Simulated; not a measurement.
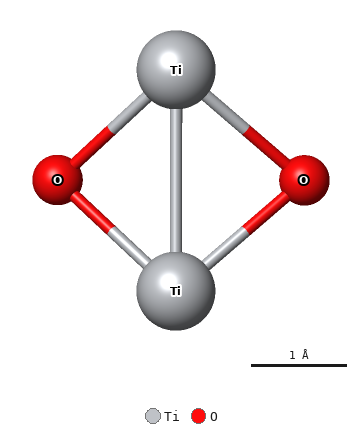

The structure as given in the input (ball-and-stick view, seen on its broad side). Sticks mark near contacts. Bond lengths as drawn: O–Ti 1.83 Å and Ti–Ti 2.33 Å.

**Ti2O2: single-point calculation**

System: Ti2O2, multiplicity 3.
Method: UKS PBE0-D4/def2-SVP.

The geometry comes from this level: PBE-D4/def2-SVP.

**The input**
```yaml
crystal:
  periodic: [false, false, false]
  atoms:
    - {symbol: Ti, position_ang: [1.157969, -0.135275, 0.257699]}
    - {symbol: Ti, position_ang: [-1.158792, 0.108091, 0.266739]}
    - {symbol: O, position_ang: [0.136619, 1.310516, -0.194773]}
    - {symbol: O, position_ang: [-0.135787, -1.283331, -0.329656]}
basis:
  gaussian: {orbitals: def2-SVP, initial_orbitals: start.molden}
magnetization: {spin_polarized: true, initial_magnetization: 2}
hamiltonian: {xc: pbe0, dispersion: d4}
output: {orbitals: {seedname: orbitals}}
```

Launch command:
```bash
dft run in.yaml --threads 4 --pin off --events-out ev --progress --plain --max-ram 3916MiB
```

**What the program printed**
```
Functional definition: PBE0
  name "PBE0"
  cite "Adamo & Barone, J. Chem. Phys. 110, 6158 (1999) doi:10.1063/1.478522"
  cite "Perdew, Burke & Ernzerhof, Phys. Rev. Lett. 77, 3865 (1996) doi:10.1103/PhysRevLett.77.3865"
  parent pbe
  parameter a = 0.25
  parameter kappa = 0.804
  parameter beta = 0.06672455060314922
  exchange = (1 - a)*pbe_x(kappa = kappa, mu = beta*pi^2/3) + a*exact_x
  correlation = pbe_c(beta = beta)
952 factors; integrals over basis functions are off by at most 8.1e-4 eV
mean field evaluation 1: about -50300.5656 eV, gradient 5.2e0 eV
mean field evaluation 2: about -50300.8472 eV, gradient 5.6e-1 eV
mean field evaluation 4: about -50300.9700 eV, gradient 2.4e-1 eV
mean field evaluation 8: about -50301.0585 eV, gradient 9.4e-1 eV
mean field evaluation 16: about -50301.0883 eV, gradient 2.3e-5 eV
mean field evaluation 32: about -50300.9569 eV, gradient 5.4e-1 eV
mean field evaluation 64: about -50301.0137 eV, gradient 7.8e-1 eV
mean field evaluation 96: about -50300.7133 eV, gradient 1.4e-1 eV
mean field -50301.08826489 eV, -1848.5308984327 hartree, gradient 4.2e-6 eV, S^2 2.473391; 10 other end points of the search recorded, 0 dependent functions left out
reference -50301.08830536 eV, -1848.5308999197 hartree; 31, 29 occupied and 59, 61 virtual orbitals, 952 factors
Total energy: -50301.18996111 eV, -1848.5346356996 hartree
```

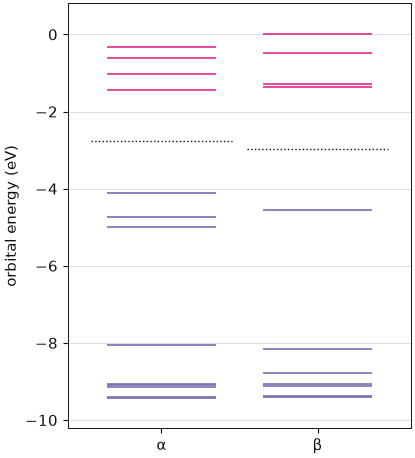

Orbital energies near the frontier for α and β spins; the dotted line parts filled from empty levels, and levels within 0.02 eV of each other stand side by side. α: highest filled −4.10 eV, lowest empty −1.45 eV, 2.65 eV apart; β: highest filled −4.56 eV, lowest empty −1.36 eV, 3.20 eV apart.

**Summary**

```json
{"quantity": "outcome", "value": "converged"}
{"quantity": "total energy", "value": "−50301.1900 eV"}
{"quantity": "mean-field energy", "value": "−50301.0883 eV"}
{"quantity": "dispersion energy", "value": "−0.1017 eV"}
{"quantity": "⟨S²⟩", "value": "2.473"}
{"quantity": "SCF solution under orbital rotations", "value": "stable"}
{"quantity": "HOMO (either spin)", "value": "−4.10 eV"}
{"quantity": "LUMO (either spin)", "value": "−1.45 eV"}
{"quantity": "hardware", "value": "4 threads of Arm Neoverse V1, 95 GiB of memory available, shared host"}
{"quantity": "wall time", "value": "21 s (CPU time 78 s)"}
{"quantity": "peak memory", "value": "0.34 GiB"}
```

**Remarks**

⟨S²⟩ is 2.47 against 2.00 for a pure state: the solution is spin-contaminated.
